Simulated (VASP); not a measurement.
# TaS2: structure and properties in VASP, part 5 of 7

How well does PBEsol reproduce what experiment finds for TaS2? The cell is relaxed first, and properties follow on it. The start is a cell from a database of measured crystal structures.

VASP 6.6.1, plane waves and PAW; the level of theory is named at each step.

Still holding for the runs below: The k-mesh is coarse for a metal.

So far. Step 5 (Density of states (PBEsol)): The finer mesh and the other smearing move the Fermi level by +0.02 eV from the 7×7×2 run, a small shift, which tests the Fermi level alone. Of the states within 0.3 eV of the Fermi level, the largest shares in the PAW spheres are Ta d 46 % and S p 15 %. The rest lies in smaller channels or between the spheres. The relaxed cell has a = 3.296, c = 12.255 Å (conventional setting).

## Step 8: Bands along the symmetry lines (PBEsol + SOC)

This step: PBEsol, spin-orbit coupling; plane waves and PAW (Ta_pv, S) (VASP 6.6.1).

Levels along the symmetry lines show where the bands peak and cross; KPOINTS_OPT computes them in the converged potential. Spin-orbit coupling needs spinors and the noncollinear program, where each band holds one electron.

Contents of INCAR:

```
SYSTEM = TaS2
PREC = Accurate
ENCUT = 400
EDIFF = 1E-06
NELM = 100
ISMEAR = 0
SIGMA = 0.05
LREAL = .FALSE.
ALGO = Normal
GGA = PS
LNONCOLLINEAR = .TRUE.
MAGMOM = 0 0 0 0 0 0 0 0 0 0 0 0 0 0 0 0 0 0
NBANDS = 58
GGA_COMPAT = .FALSE.
LASPH = .TRUE.
LSORBIT = .TRUE.
LMAXMIX = 4
LORBIT = 11
LWAVE = .FALSE.
LCHARG = .FALSE.
KPAR = 4
```

Contents of POSCAR:

```
TaS2
1.0
    3.2957885858      0.0000000000      0.0000000000
   -1.6478942929      2.8542366408      0.0000000000
    0.0000000000      0.0000000000     12.2546584145
Ta S
2 4
Direct
    0.0000000000      0.0000000000      0.2500000000
    0.0000000000      0.0000000000      0.7500000000
    0.3333333333      0.6666666667      0.1228084195
    0.6666666667      0.3333333333      0.6228084195
    0.3333333333      0.6666666667      0.3771915805
    0.6666666667      0.3333333333      0.8771915805
```

Contents of KPOINTS:

```
Automatic mesh
0
Gamma
6 6 2
0 0 0
```

Contents of KPOINTS_OPT:

```
Line mode
16
Line-mode
Reciprocal
  0.00000000   0.00000000   0.00000000 GAMMA
  0.50000000   0.00000000   0.00000000 M

  0.50000000   0.00000000   0.00000000 M
  0.33333333   0.33333333   0.00000000 K

  0.33333333   0.33333333   0.00000000 K
  0.00000000   0.00000000   0.00000000 GAMMA

  0.00000000   0.00000000   0.00000000 GAMMA
  0.00000000   0.00000000   0.50000000 A

  0.00000000   0.00000000   0.50000000 A
  0.50000000   0.00000000   0.50000000 L

  0.50000000   0.00000000   0.50000000 L
  0.33333333   0.33333333   0.50000000 H

  0.33333333   0.33333333   0.50000000 H
  0.00000000   0.00000000   0.50000000 A

  0.50000000   0.00000000   0.50000000 L
  0.50000000   0.00000000   0.00000000 M

  0.33333333   0.33333333   0.00000000 K
  0.33333333   0.33333333   0.50000000 H
```

The projector-augmented-wave data sets are Ta_pv and S (PBE family, release 64).

Run with:

```bash
$ mpirun -np 4 vasp_ncl
```

What it wrote:

```text
[... set-up lines as in an earlier step ...]
 entering main loop
       N       E                     dE             d eps       ncg     rms          rms(c)
DAV:   1     0.329896313938E+03    0.32990E+03   -0.20365E+04  1752   0.122E+03
DAV:   2    -0.292564609615E+02   -0.35915E+03   -0.34885E+03  1972   0.333E+02
DAV:   3    -0.527771273734E+02   -0.23521E+02   -0.23171E+02  1964   0.797E+01
DAV:   4    -0.534515233795E+02   -0.67440E+00   -0.67053E+00  2024   0.139E+01
DAV:   5    -0.534741626707E+02   -0.22639E-01   -0.22611E-01  2096   0.234E+00    0.287E+01
DAV:   6    -0.509406552570E+02    0.25335E+01   -0.96813E+00  2006   0.170E+01    0.151E+01
DAV:   7    -0.507031147141E+02    0.23754E+00   -0.20010E+00  1926   0.669E+00    0.411E+00
DAV:   8    -0.506757415585E+02    0.27373E-01   -0.30832E-01  1984   0.304E+00    0.148E+00
DAV:   9    -0.506721704692E+02    0.35711E-02   -0.25567E-02  2092   0.808E-01    0.842E-01
DAV:  10    -0.506698255618E+02    0.23449E-02   -0.93743E-03  2050   0.522E-01    0.355E-01
DAV:  11    -0.506698193741E+02    0.61877E-05   -0.11870E-03  2108   0.190E-01    0.923E-02
DAV:  12    -0.506698240677E+02   -0.46936E-05   -0.33655E-04  2068   0.990E-02    0.374E-02
DAV:  13    -0.506698389465E+02   -0.14879E-04   -0.67310E-05  2024   0.504E-02    0.195E-02
DAV:  14    -0.506698381259E+02    0.82060E-06   -0.46227E-06  1932   0.152E-02
   1 F= -.50669838E+02 E0= -.50665667E+02  d E =-.834130E-02  mag=     0.0000    -0.0000    -0.0000
 Start KPOINTS_OPT (optional k-point list driver)
k-point batch [1-14\144]
       N       E                     dE             ncg
DAV:   1     0.449286050938E+03   -0.71191E+04     1744
DAV:   2    -0.481446875486E+04   -0.52638E+04     1940
DAV:   3    -0.519315182405E+04   -0.37868E+03     2024
DAV:   4    -0.520647127821E+04   -0.13319E+02     2040
DAV:   5    -0.520698516467E+04   -0.51389E+00     2204
DAV:   6    -0.520700047529E+04   -0.15311E-01     2072
DAV:   7    -0.520700110256E+04   -0.62727E-03     2272
DAV:   8    -0.520700112479E+04   -0.22234E-04     1976
DAV:   9    -0.520700112606E+04   -0.12667E-05     1504
DAV:  10    -0.520700112617E+04   -0.10440E-06     1288
[...]
k-point batch [141-144\144]
       N       E                     dE             ncg
DAV:   1     0.159725516403E+05   -0.65735E+04      512
DAV:   2     0.146400102289E+05   -0.13325E+04      568
DAV:   3     0.145644806026E+05   -0.75530E+02      568
DAV:   4     0.145625973586E+05   -0.18832E+01      576
DAV:   5     0.145625530445E+05   -0.44314E-01      568
DAV:   6     0.145625512767E+05   -0.17678E-02      584
DAV:   7     0.145625511986E+05   -0.78097E-04      592
DAV:   8     0.145625511968E+05   -0.17449E-05      544
DAV:   9     0.145625511968E+05   -0.73722E-07      336
```

It took 7.2 min on 4 MPI ranks of Intel Xeon Platinum 8488C (Sapphire Rapids), shared host; peak memory 1.9 GiB; 28 min of CPU time.

Parts of OUTCAR (step 8):

```text
   k-points           NKPTS =     14   k-points in BZ     NKDIM =     14   number of bands    NBANDS=     58

   NELECT =      46.0000    total number of electrons

 E-fermi :   4.6015

 k-point     1 :       0.0000    0.0000    0.0000
  band No.  band energies     occupation
    ...
     40       3.4283      1.00000
     41       3.4595      1.00000
     42       3.4595      1.00000
     43       4.3126      1.00000
     44       4.3126      1.00000
     45       5.1812      0.00000
     46       5.1812      0.00000
     47       6.2616      0.00000
     48       6.2616      0.00000
     49       7.7987      0.00000
    ...

  Total        0.0026734      0.0026734      0.1843236      0.0000000      0.0000000      0.0000000
  in kB        0.0371561      0.0371561      2.5617748      0.0000000      0.0000000      0.0000000
  external PRESSURE =       0.8786957 kB  Pullay stress =       0.0000000 kB

 POSITION                                       TOTAL-FORCE (eV/Angst)
 -----------------------------------------------------------------------------------
      0.00000      0.00000      3.06366        -0.000000     -0.000000      0.000000
      0.00000      0.00000      9.19099        -0.000000     -0.000000      0.000000
     -0.00000      1.90282      1.50498        -0.000000     -0.000000     -0.054419
      1.64789      0.95141      7.63230         0.000000     -0.000000     -0.054419
     -0.00000      1.90282      4.62235        -0.000000      0.000000      0.054419
      1.64789      0.95141     10.74968         0.000000     -0.000000      0.054419
 -----------------------------------------------------------------------------------
    total drift:                               -0.000000      0.000000      0.000000

  FREE ENERGIE OF THE ION-ELECTRON SYSTEM (eV)
  ---------------------------------------------------
  free  energy   TOTEN  =       -50.6698381259 eV

  energy  without entropy=      -50.6614968215  energy(sigma->0) =      -50.66566747

 Spin-Orbit-Coupling matrix elements
 Ion:    1  E_soc:     -1.3643941
 Ion:    2  E_soc:     -1.3643941
 Ion:    3  E_soc:     -0.0044594
 Ion:    4  E_soc:     -0.0044594
 Ion:    5  E_soc:     -0.0044594
 Ion:    6  E_soc:     -0.0044594

 magnetization (x)
# of ion       s       p       d       tot
------------------------------------------
    1        0.000   0.000  -0.000  -0.000
    2        0.000   0.000   0.000   0.000
    3       -0.000   0.000   0.000   0.000
    4        0.000  -0.000   0.000  -0.000
    5        0.000  -0.000   0.000  -0.000
    6       -0.000   0.000   0.000   0.000
--------------------------------------------------
tot         -0.000   0.000  -0.000  -0.000

 magnetization (y)
# of ion       s       p       d       tot
------------------------------------------
    1        0.000  -0.000   0.000   0.000
    2       -0.000   0.000  -0.000  -0.000
    3        0.000   0.000   0.000   0.000
    4       -0.000  -0.000   0.000  -0.000
    5       -0.000   0.000   0.000   0.000
    6        0.000   0.000   0.000   0.000
--------------------------------------------------
tot         -0.000   0.000  -0.000   0.000

 magnetization (z)
# of ion       s       p       d       tot
------------------------------------------
    1        0.000   0.000   0.000   0.000
    2        0.000   0.000   0.000   0.000
    3        0.000   0.000   0.000   0.000
    4        0.000   0.000   0.000   0.000
    5        0.000   0.000   0.000   0.000
    6        0.000   0.000   0.000   0.000
--------------------------------------------------
tot          0.000   0.000   0.000   0.000

[... 7 parts as in an earlier step ...]

[... 9 further parts left out ...]
```

This step gave:

| Property | Result |
| --- | --- |
| bands | 58 |
| irreducible k-points | 14 |
| free energy (TOTEN) | -50.6698 eV |
| energy at zero smearing | -50.6657 eV |
| Fermi energy | 4.601 eV |
| pressure | 0.08787 GPa |

On-site spin-orbit energy by atom:

```
atom  on-site spin-orbit energy (eV)
 Ta1                           -1.36
 Ta2                           -1.36
  S3                            0.00
  S4                            0.00
  S5                            0.00
  S6                            0.00
```

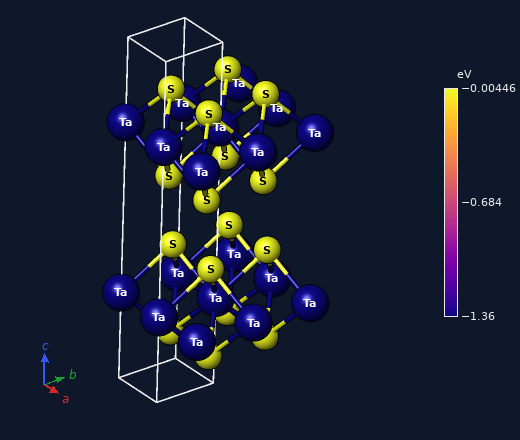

Atoms coloured by on-site spin-orbit energy. Bonds to atoms that aren't drawn are left out. 2×2×1 cells are drawn. Some periodic images of atoms are drawn too.

Electronic bands along the path, in eV, zero at the Fermi level; # counts the bands kept:

```
    point    #21    #22    #23    #24    #25    #26    #27    #28
        Γ  -1.14  -1.14  -0.29  -0.29   0.58   0.58   1.66   1.66
        M  -1.14  -1.14  -0.91  -0.91  -0.42  -0.42  -0.09  -0.09
        K  -1.89  -1.89  -1.84  -1.84   0.57   0.57   0.91   0.91
        Γ  -1.14  -1.14  -0.29  -0.29   0.58   0.58   1.66   1.66
        A  -1.16  -1.16  -1.16  -1.16   1.34   1.34   1.34   1.34
        L  -1.16  -1.16  -1.16  -1.16  -0.17  -0.17  -0.17  -0.17
        H  -1.86  -1.86  -1.80  -1.80   0.60   0.60   0.93   0.93
        A  -1.16  -1.16  -1.16  -1.16   1.34   1.34   1.34   1.34
jump to L  -1.16  -1.16  -1.16  -1.16  -0.17  -0.17  -0.17  -0.17
        M  -1.14  -1.14  -0.91  -0.91  -0.42  -0.42  -0.09  -0.09
jump to K  -1.89  -1.89  -1.84  -1.84   0.57   0.57   0.91   0.91
        H  -1.86  -1.86  -1.80  -1.80   0.60   0.60   0.93   0.93
```

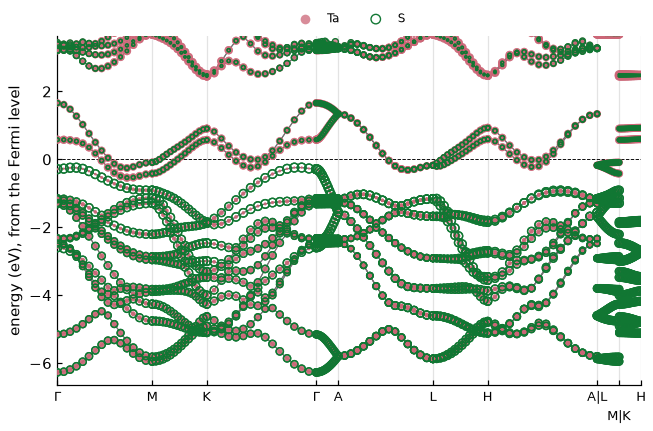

Electronic bands along the path; dots are coloured as in the legend, and their area grows with the weight.

Force by atom:

```
atom  x (eV/Å)  y (eV/Å)  z (eV/Å)    size
 Ta1    0.0000    0.0000    0.0000  0.0000
 Ta2    0.0000    0.0000    0.0000  0.0000
  S3    0.0000    0.0000   -0.0544  0.0544
  S4    0.0000    0.0000   -0.0544  0.0544
  S5    0.0000    0.0000    0.0544  0.0544
  S6    0.0000    0.0000    0.0544  0.0544
```

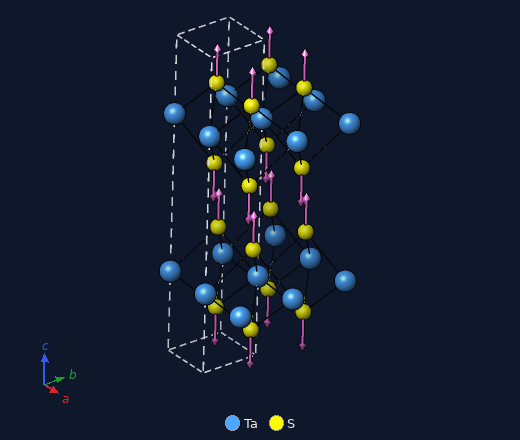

Force as arrows, the longest 0.0544 eV/Å. Bonds to atoms that aren't drawn are left out. 2×2×1 cells are drawn. Some periodic images of atoms are drawn too.

There is no gap at this level.

## Step 9: Starting orbitals for the hybrid

This step: PBEsol; plane waves and PAW (Ta_pv, S) (VASP 6.6.1).

A hybrid converges badly from random orbitals, so a cheap semilocal run writes a WAVECAR on the same mesh first.

Contents of INCAR:

```
SYSTEM = TaS2
PREC = Accurate
ENCUT = 400
EDIFF = 1E-05
NELM = 100
ISMEAR = 0
SIGMA = 0.05
LREAL = .FALSE.
ALGO = Normal
GGA = PS
NBANDS = 29
LASPH = .TRUE.
LORBIT = 11
LWAVE = .TRUE.
LCHARG = .FALSE.
KPAR = 4
```

POSCAR is that of step 8.

Contents of KPOINTS:

```
Automatic mesh
0
Gamma
5 5 2
0 0 0
```

Run with:

```bash
$ mpirun -np 4 vasp_std
```

What it wrote:

```text
[... set-up lines as in an earlier step ...]
 entering main loop
       N       E                     dE             d eps       ncg     rms          rms(c)
DAV:   1     0.305866503298E+03    0.30587E+03   -0.20695E+04   604   0.122E+03
DAV:   2    -0.340580671905E+02   -0.33992E+03   -0.33047E+03   726   0.322E+02
DAV:   3    -0.517971981247E+02   -0.17739E+02   -0.17402E+02   737   0.700E+01
DAV:   4    -0.521334690637E+02   -0.33627E+00   -0.33522E+00   760   0.102E+01
DAV:   5    -0.521411852601E+02   -0.77162E-02   -0.77130E-02   701   0.156E+00    0.286E+01
DAV:   6    -0.496237572348E+02    0.25174E+01   -0.99413E+00   704   0.167E+01    0.149E+01
DAV:   7    -0.493875376824E+02    0.23622E+00   -0.19203E+00   700   0.656E+00    0.408E+00
DAV:   8    -0.493557494372E+02    0.31788E-01   -0.29492E-01   744   0.300E+00    0.142E+00
DAV:   9    -0.493524081746E+02    0.33413E-02   -0.23314E-02   741   0.766E-01    0.804E-01
DAV:  10    -0.493503539435E+02    0.20542E-02   -0.20815E-02   760   0.770E-01    0.202E-01
DAV:  11    -0.493501302875E+02    0.22366E-03   -0.34070E-03   716   0.307E-01    0.717E-02
DAV:  12    -0.493501267815E+02    0.35060E-05   -0.16336E-04   720   0.845E-02    0.232E-02
DAV:  13    -0.493501397443E+02   -0.12963E-04   -0.13862E-05   460   0.238E-02    0.217E-02
DAV:  14    -0.493501401443E+02   -0.40006E-06   -0.60123E-06   440   0.125E-02
   1 F= -.49350140E+02 E0= -.49348529E+02  d E =-.322296E-02
 writing wavefunctions
```

It took 15 s on 4 MPI ranks; peak memory 0.79 GiB; 56 s of CPU time.

OUTCAR, selected parts (step 9):

```text
   k-points           NKPTS =     10   k-points in BZ     NKDIM =     10   number of bands    NBANDS=     29

   NELECT =      46.0000    total number of electrons

 E-fermi :   4.7657

 k-point     1 :       0.0000    0.0000    0.0000
  band No.  band energies     occupation
    ...
     18       3.3678      2.00000
     19       3.3678      2.00000
     20       3.3977      2.00000
     21       3.3977      2.00000
     22       4.3143      2.00000
     23       5.1887      0.00000
     24       6.2803      0.00000
     25       7.8915      0.00000
     26       7.8919      0.00000
     27       8.0331      0.00000
    ...

  Total       -0.0059803     -0.0059803     -0.4036383      0.0000000     -0.0000000      0.0000000
  in kB       -0.0831157     -0.0831157     -5.6098646      0.0000000     -0.0000000      0.0000000
  external PRESSURE =      -1.9253653 kB  Pullay stress =       0.0000000 kB

 POSITION                                       TOTAL-FORCE (eV/Angst)
 -----------------------------------------------------------------------------------
      0.00000      0.00000      3.06366        -0.000000      0.000000     -0.000000
      0.00000      0.00000      9.19099         0.000000      0.000000     -0.000000
     -0.00000      1.90282      1.50498        -0.000000     -0.000000      0.036715
      1.64789      0.95141      7.63230         0.000000      0.000000      0.036715
     -0.00000      1.90282      4.62235        -0.000000     -0.000000     -0.036715
      1.64789      0.95141     10.74968         0.000000      0.000000     -0.036715
 -----------------------------------------------------------------------------------
    total drift:                               -0.000000     -0.000000      0.000000

  FREE ENERGIE OF THE ION-ELECTRON SYSTEM (eV)
  ---------------------------------------------------
  free  energy   TOTEN  =       -49.3501401443 eV

  energy  without entropy=      -49.3469171806  energy(sigma->0) =      -49.34852866

[... 7 parts as in an earlier step ...]

[... 9 further parts left out ...]
```

Numbers from this step:

```yaml
bands: 29
irreducible_k_points: 10
free_energy_toten: -49.35 eV
energy_at_zero_smearing: -49.35 eV
fermi_energy: 4.766 eV
pressure: -0.1925 GPa
```

The run ends at a pressure of -0.19 GPa, with forces up to 0.037 eV/Å.

(Part 5 of 7 ends here.)

[Lines on the potential files, build, host, timing and source positions are cut from VASP's logs without a mark.]

[Logs are printed without paths, hosts, clocks, repeated set-up lines and the standing remarks that a program may print on its own settings, such as how far it seeks lower states.]

[Hosts, paths, dates, database ids (printed as entryN), source tags and the programs' standing remarks are cut or masked in the printed files.]

[A measured line is paired with the nearest computed mode of its activity, which favours agreement.]

[In band tables of VASP the shares of atoms and orbitals are scaled to a sum of 1 inside the atoms' spheres.]
